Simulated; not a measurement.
# CuI: from ε₂ to the dielectric constant ε∞

Marshite (CuI), space group F4̄3m (No. 216), a = 6.063 Å. The run used PBE, for independent particles, on a mesh of 10 × 10 × 10 k-points with the bands interpolated in between, with Gaussian lines of 0.17 eV full width.

By the Kramers–Kronig relation, ε₂ at all energies fixes ε₁ at zero, which with the ions held still is ε∞.

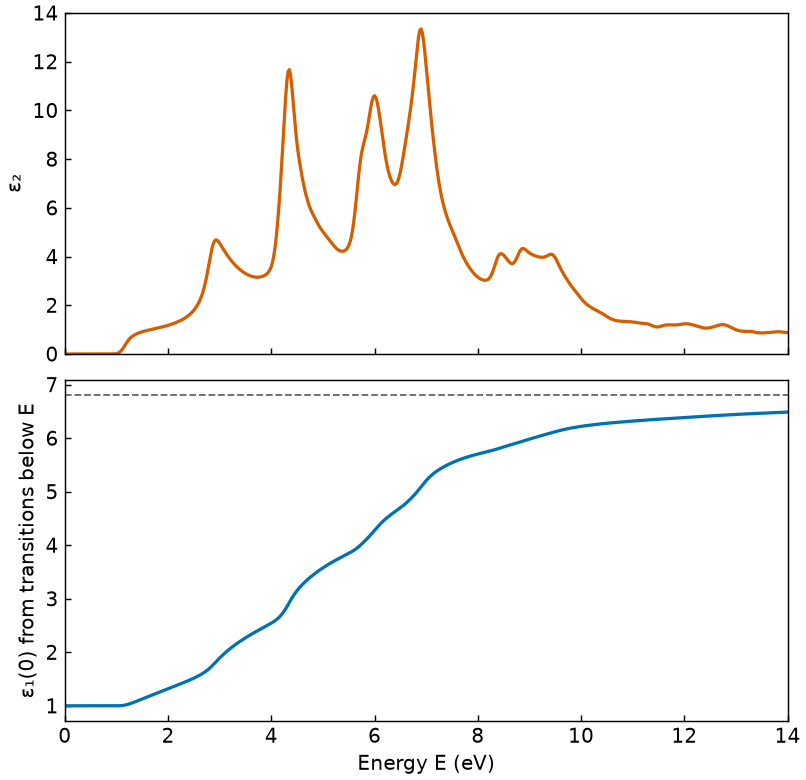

The lower curve adds up the transitions by ε₁(0) = 1 + (2/π) ∫ ε₂(E)/E dE, from zero to the energy on the axis. The dashed line marks where the run's own curve of ε₁ starts, 6.80. Half of what exceeds 1 is reached at 5.6 eV; transitions above 8 eV add 1.09. The integral ends at 6.49, so a small part comes from transitions beyond the plot. Weighted with E instead of 1/E, the same integral counts electrons: up to 14 eV it comes to 8.1 electrons for each CuI.

Local fields, left out here, as a rule lower ε∞. The attraction between electron and hole is left out; it would move strength to lower energies. PBE as a rule gives too small a gap, while the missing spin–orbit coupling, sizeable for I, as a rule widens it.

Unless a measurement is named, the values are calculated.

Measured cost: 25 s on 4 threads of Arm Neoverse N1, shared host (SCF, optical response and bands, PBE, CuI, 2 atoms, k-mesh 6×6×6, cutoff 420 eV, dense mesh 10×10×10).
